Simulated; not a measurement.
# Nb2O5: a trial structure relaxed

Aim: relax Nb2O5 from this start, structure listed in a database for this formula (P2_1/m, No. 11), and see where it ends.

Method: DFT PBE, scalar-relativistic, plane waves, PAW.

**1. The structure to begin with**

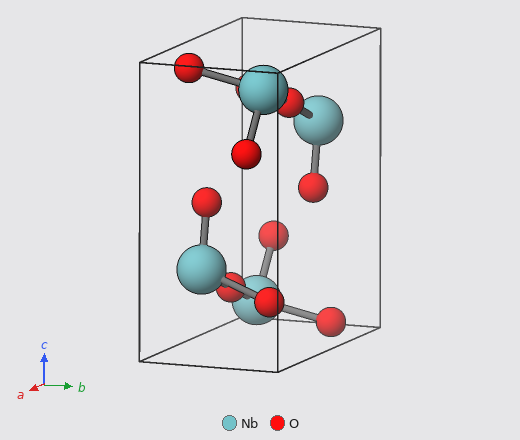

Start, viewed slightly off an axis; niobium teal, oxygen red.

As a file:

```
Nb O
1.0
     6.80291    0.00000    0.00000
     0.00000    3.85710    0.00000
    -0.01640    0.00000    7.82636
Nb O
4 10
Direct
  0.19484 0.25000 0.09391
  0.73191 0.25000 0.27671
  0.26809 0.75000 0.72329
  0.80516 0.75000 0.90609
  0.14404 0.75000 0.03115
  0.44625 0.25000 0.17436
  0.74442 0.75000 0.18719
  0.03054 0.25000 0.28450
  0.68203 0.25000 0.49356
  0.31796 0.75000 0.50644
  0.96946 0.75000 0.71550
  0.25558 0.25000 0.81281
  0.55375 0.75000 0.82564
  0.85596 0.25000 0.96884
```

**2. Quick check of gap, pressure and forces**

input.yaml

```yaml
crystal:
  lattice:
    - [6.8029065949, 0.0, 0.0]
    - [0.0, 3.857101, 0.0]
    - [-0.0164030145, 0.0, 7.8263628246]
  atoms:
    - { symbol: Nb, position: [0.194843, 0.25, 0.093911] }
    - { symbol: Nb, position: [0.731909, 0.25, 0.276709] }
    - { symbol: Nb, position: [0.268091, 0.75, 0.723291] }
    - { symbol: Nb, position: [0.805157, 0.75, 0.906089] }
    - { symbol: O, position: [0.144038, 0.75, 0.031155] }
    - { symbol: O, position: [0.446247, 0.25, 0.174358] }
    - { symbol: O, position: [0.74442, 0.75, 0.187187] }
    - { symbol: O, position: [0.030542, 0.25, 0.284496] }
    - { symbol: O, position: [0.682035, 0.25, 0.493559] }
    - { symbol: O, position: [0.317965, 0.75, 0.506441] }
    - { symbol: O, position: [0.969458, 0.75, 0.715504] }
    - { symbol: O, position: [0.25558, 0.25, 0.812813] }
    - { symbol: O, position: [0.553753, 0.75, 0.825642] }
    - { symbol: O, position: [0.855962, 0.25, 0.968845] }
basis:
  ecutwfc: 420
kpoints:
  mp_grid: { grid: [4, 6, 4] }
hamiltonian:
  xc: pbe
scf:
  occupations: { method: gaussian, width: 0.1 }
  lower_state_search: "off"
output:
  forces: true
  stress: true
  eigenvalues: true
```

Run with:

```console
dft run input.yaml --threads 1 --pin off --max-ram 2560MiB --backend cpu --events-out ev --progress --plain --runs-dir out
```

The log of the run:

```text
Warning: RAYON_NUM_THREADS=1 ignored (pool sized by the plan → 1); use --threads N
Engine: dft, x86_64-unknown-linux-gnu
Pseudopotentials: kind: paw
Pseudopotential: Nb, paw, valence charge 13, recommended cutoff 420 eV (normal), Nb.paw
Pseudopotential: O, paw, valence charge 6, recommended cutoff 420 eV (normal), O.paw
Functional definition: PBE
  parameter kappa = 0.804
  parameter beta = 0.06672455060314922
  exchange = pbe_x(kappa = kappa, mu = beta*pi^2/3)
  correlation = pbe_c(beta = beta)
Crystal: 14 atoms, lattice volume = 205.360 Å³
Basis set: ecut = 420 eV, 4043 PW (Γ), exchange–correlation on 96×54×108 points (8 copies of the dense FFT grid, shifted against one another)
Bands: 70, of which v1, the nominal top of the filled ones, is band 56 counted from 1 (55 counted from 0)
Symmetry: 4 space group operations
Space group: P21/m (ITA 11), of the structure as read, at distance tolerance 5.9e-5 Å
k-points: 40 of 96
Non-local potential: Nb, projectors of the file, l = 0: 3, l = 1: 2, l = 2: 2, l = 3: 1
Non-local potential: O, projectors of the file, l = 0: 2, l = 1: 2, l = 2: 1
PAW form: soft (Blöchl's): semilocal exchange-correlation on the pseudo side does not see the compensation charge
PAW one-centre angular grid: Nb, 590 points (default); XC on 64 Gauss nodes
PAW one-centre angular grid: O, 110 points (default); XC on 64 Gauss nodes
Initial density: superposition of atomic densities (neutral atoms: chi_scale 0, normalization atom), corrected by the library's trained network
Initial wavefunctions: pseudopotential atomic-orbital guess
Functional: x = pbe(κ = 0.804, μ = 0.2195149727645171), c = pbe(β = 0.06672455060314922)
SCF iter   1: F=—  HF=-23895.224971 eV  |F-HF|=—  |Δ(HF+E_count)|=         —  Δρ=5.84e-3  dr2=6.09e-2  ethr=1.77e-3  ⟨swp⟩=6.2  Hψ=10455  notcnv=0
preconditioner: auto → Resta (q_TF=auto, 2.466 Å⁻¹)  ε∞=5.9  [insulator: Δε(μ)=2.637 eV  Ē_g=10.442 eV  σ=0.100 eV  W_gap=1.00  n_scr=56 (ndim 8)  ℏωp=23.2 eV  f_vac=0.159  D(μ)=0.00/eV (n_scr^D=0)  ε∞_Penn≈5.9]
SCF iter   2: F=—  HF=-23895.220952 eV  |F-HF|=—  |Δ(HF+E_count)|=   4.02e-3  Δρ=3.24e-3  dr2=1.63e-2  ethr=5.44e-5  ⟨swp⟩=2.0  Hψ=4483  notcnv=0
SCF iter   3: F=—  HF=-23895.219855 eV  |F-HF|=—  |Δ(HF+E_count)|=   1.10e-3  Δρ=1.55e-3  dr2=3.28e-3  ethr=1.45e-5  ⟨swp⟩=2.0  Hψ=3768  notcnv=0
automatic band count: iteration 3 solves 65 bands in place of 70: the levels show a gap, and the empty bands left out lie too high to hold charge; the band table lists the bands solved (type scf.n_extra_bands for more)
SCF iter   4: F=—  HF=-23895.220495 eV  |F-HF|=—  |Δ(HF+E_count)|=   6.40e-4  Δρ=8.43e-4  dr2=1.90e-3  ethr=2.93e-6  ⟨swp⟩=2.0  Hψ=3967  notcnv=0
SCF iter   5: F=—  HF=-23895.220379 eV  |F-HF|=—  |Δ(HF+E_count)|=   1.16e-4  Δρ=1.93e-4  dr2=1.06e-4  ethr=1.70e-6  ⟨swp⟩=2.0  Hψ=3688  notcnv=0
SCF iter   6: F=—  HF=-23895.220439 eV  |F-HF|=—  |Δ(HF+E_count)|=   6.05e-5  Δρ=1.25e-4  dr2=4.58e-5  ethr=9.46e-8  ⟨swp⟩=2.0  Hψ=3790  notcnv=0
SCF iter   7: F=—  HF=-23895.220757 eV  |F-HF|=—  |Δ(HF+E_count)|=   3.18e-4  Δρ=4.35e-5  dr2=4.92e-6  ethr=4.09e-8  ⟨swp⟩=2.0  Hψ=3829  notcnv=0
SCF iter   8: F=—  HF=-23895.220759 eV  |F-HF|=—  |Δ(HF+E_count)|=   1.82e-6  Δρ=1.58e-5  dr2=6.41e-7  ethr=4.39e-9  ⟨swp⟩=2.0  Hψ=3810  notcnv=0
SCF iter   9: F=—  HF=-23895.220760 eV  |F-HF|=—  |Δ(HF+E_count)|=   5.64e-7  Δρ=1.30e-5  dr2=3.21e-7  ethr=5.72e-10  ⟨swp⟩=2.0  Hψ=4008  notcnv=0
SCF iter  10: F=-23895.220759 eV  HF=-23895.220759 eV  |F-HF|=1.38e-8  |Δ(HF+E_count)|=   1.81e-8  Δρ=3.40e-6  dr2=2.46e-8  ethr=8.93e-11  ⟨swp⟩=7.5  Hψ=10339  notcnv=0
SCF 1 converged in 10 iterations: F = -23895.220759 eV  dr2 = 2.46e-8
SCF converged after 10 iterations
Free energy (F): -23895.220759 eV
Harris-Foulkes:  -23895.220759 eV  (|F-HF|=1.38e-8)
Internal energy: -23895.220759 eV  (E = F + TS)
E sigma→0 (E₀):  -23895.220759 eV
Fermi energy:    6.555539 eV
--- Per-component energies (eV) ---
  E_band       = -1027.154408
  E_kinetic    = 3306.821168
  E_local      = -9860.769184  (includes V_loc(G=0)·N_el)
  E_nonlocal   = 941.099404
  E_hartree    = 3573.171192
  E_xc         = -1433.319029
  E_vxc        = -1783.289212  (∫ρ·V_xc dr)
  E_paw        = -13866.235048  (= ΣΔE_a)
  E_vpaw       = -777.384715  (= ΣTr[D̂ρ^β])
  E_aug_tail   = 0.024241  (compensation charges beyond the density's cutoff)
  E_ewald      = -6556.013503
  E_smearing   = -0.000000  (= −TS)
  E_closure    = 0.000000  (closes the sum)
  Σ components = -23895.220759   (vs F -23895.220759, Δ=0.00e0)
--- Forces (eV/Å), atoms counted from 1 ---
  atom   1  Nb     0.13834061    -0.00000000     0.44493253
  atom   2  Nb    -0.11280533    -0.00000000     0.98181748
  atom   3  Nb     0.11280533     0.00000000    -0.98181748
  atom   4  Nb    -0.13834061     0.00000000    -0.44493253
  atom   5  O      0.08507155    -0.00000000     0.05347386
  atom   6  O     -0.41364947     0.00000000    -0.19160932
  atom   7  O     -0.02953628     0.00000000    -0.07460486
  atom   8  O      0.07977091     0.00000000    -0.59425992
  atom   9  O      0.26209661     0.00000000    -1.23653265
  atom  10  O     -0.26209661    -0.00000000     1.23653265
  atom  11  O     -0.07977091    -0.00000000     0.59425992
  atom  12  O      0.02953628    -0.00000000     0.07460486
  atom  13  O      0.41364947    -0.00000000     0.19160932
  atom  14  O     -0.08507155     0.00000000    -0.05347386
  max |Σ_I F_I| component: 4.16e-17 eV/Å
--- Stress (GPa, compression-positive) ---
       -4.965520      -0.000000       0.740041
       -0.000000      -3.726131       0.000000
        0.740041       0.000000      -6.435781
  P = ⅓ Tr σ = -5.0425 GPa (-50.425 kbar)
--- Band table (eV; the first three rows and the last of 40) ---
  k-point 0: bands = ["-49.3338", "-49.3266", "-48.7492", "-48.7491", "-25.6872", "-25.6101", "-25.4948", "-25.4874", "-25.4181", "-25.3897", "-25.1530", "-25.1362", "-24.8710", "-24.8686", "-24.8143", "-24.8137", "-12.1630", "-11.7300", "-11.3264", "-11.3053", "-10.9629", "-10.8693", "-10.4377", "-10.4258", "-9.4872", "-9.3492", "0.4677", "0.9314", "0.9871", "1.0915", "1.3775", "1.4609", "2.0912", "2.2082", "2.3986", "2.6047", "2.6767", "2.9134", "2.9483", "3.1526", "3.2483", "3.3602", "3.4042", "3.6623", "3.6959", "3.9608", "4.0161", "4.2122", "4.2843", "4.4639", "4.6041", "4.6131", "4.9940", "5.0939", "5.1056", "5.1159", "7.8900", "7.8912", "9.6248", "9.6319", "9.6861", "10.0762", "10.4511", "10.5425", "10.5447"]
  k-point 1: bands = ["-49.3338", "-49.3266", "-48.7493", "-48.7491", "-25.6872", "-25.6102", "-25.4946", "-25.4872", "-25.4181", "-25.3897", "-25.1523", "-25.1372", "-24.8713", "-24.8684", "-24.8144", "-24.8136", "-12.1589", "-11.7303", "-11.3224", "-11.3057", "-10.9697", "-10.8705", "-10.4378", "-10.4271", "-9.4853", "-9.3508", "0.4765", "0.8865", "0.9915", "1.1431", "1.3705", "1.4668", "2.1006", "2.2046", "2.3644", "2.5380", "2.6660", "2.8945", "3.0914", "3.2186", "3.3217", "3.3589", "3.3799", "3.6301", "3.6870", "3.9442", "4.0278", "4.2523", "4.3002", "4.3805", "4.4909", "4.6107", "4.9842", "5.0790", "5.1100", "5.1267", "7.8900", "7.9012", "9.6055", "9.6229", "9.6885", "10.0797", "10.4580", "10.5489", "10.5733"]
  k-point 2: bands = ["-49.3338", "-49.3266", "-48.7493", "-48.7491", "-25.6872", "-25.6102", "-25.4945", "-25.4871", "-25.4181", "-25.3897", "-25.1515", "-25.1383", "-24.8715", "-24.8682", "-24.8144", "-24.8136", "-12.1548", "-11.7306", "-11.3175", "-11.3067", "-10.9767", "-10.8719", "-10.4373", "-10.4289", "-9.4834", "-9.3524", "0.4856", "0.8534", "0.9960", "1.1840", "1.3621", "1.4728", "2.1098", "2.2008", "2.3434", "2.5319", "2.5847", "2.8756", "3.2179", "3.3491", "3.3678", "3.3856", "3.4396", "3.5189", "3.6510", "3.8561", "4.1351", "4.1763", "4.3305", "4.3321", "4.4975", "4.5022", "4.9759", "5.0654", "5.1122", "5.1364", "7.8923", "7.9089", "9.5899", "9.6148", "9.6901", "10.0752", "10.4649", "10.5531", "10.6107"]
  k-point 39: bands = ["-49.3265", "-49.3265", "-48.7458", "-48.7458", "-25.6512", "-25.6512", "-25.5456", "-25.5456", "-25.4838", "-25.4838", "-25.1358", "-25.1358", "-24.9495", "-24.9495", "-24.8725", "-24.8725", "-11.1609", "-11.1609", "-10.8914", "-10.8914", "-10.7670", "-10.7670", "-10.4533", "-10.4533", "-9.4100", "-9.4100", "0.6114", "0.6114", "0.9530", "0.9530", "1.0740", "1.0740", "1.7407", "1.7407", "1.9730", "1.9730", "2.4191", "2.4191", "2.5050", "2.5050", "3.0746", "3.0746", "3.5225", "3.5225", "3.8645", "3.8645", "4.1681", "4.1681", "4.3769", "4.3769", "4.4883", "4.4883", "4.6616", "4.6616", "5.1308", "5.1308", "8.7784", "8.7784", "9.3074", "9.3074", "9.9807", "9.9807", "10.0753", "10.0753", "10.2708"]
```

It took 36 s on 1 thread of Intel Xeon Platinum 8375C at 2.90GHz (Ice Lake), shared host; peak memory 0.72 GiB.

The probe gives pressure -5.0 GPa, largest force 1.26 eV/Å, gap on this mesh 2.67 eV. Stress or forces are large, so a loose relaxation on a coarse mesh comes first.

[end of part 1 of 3]
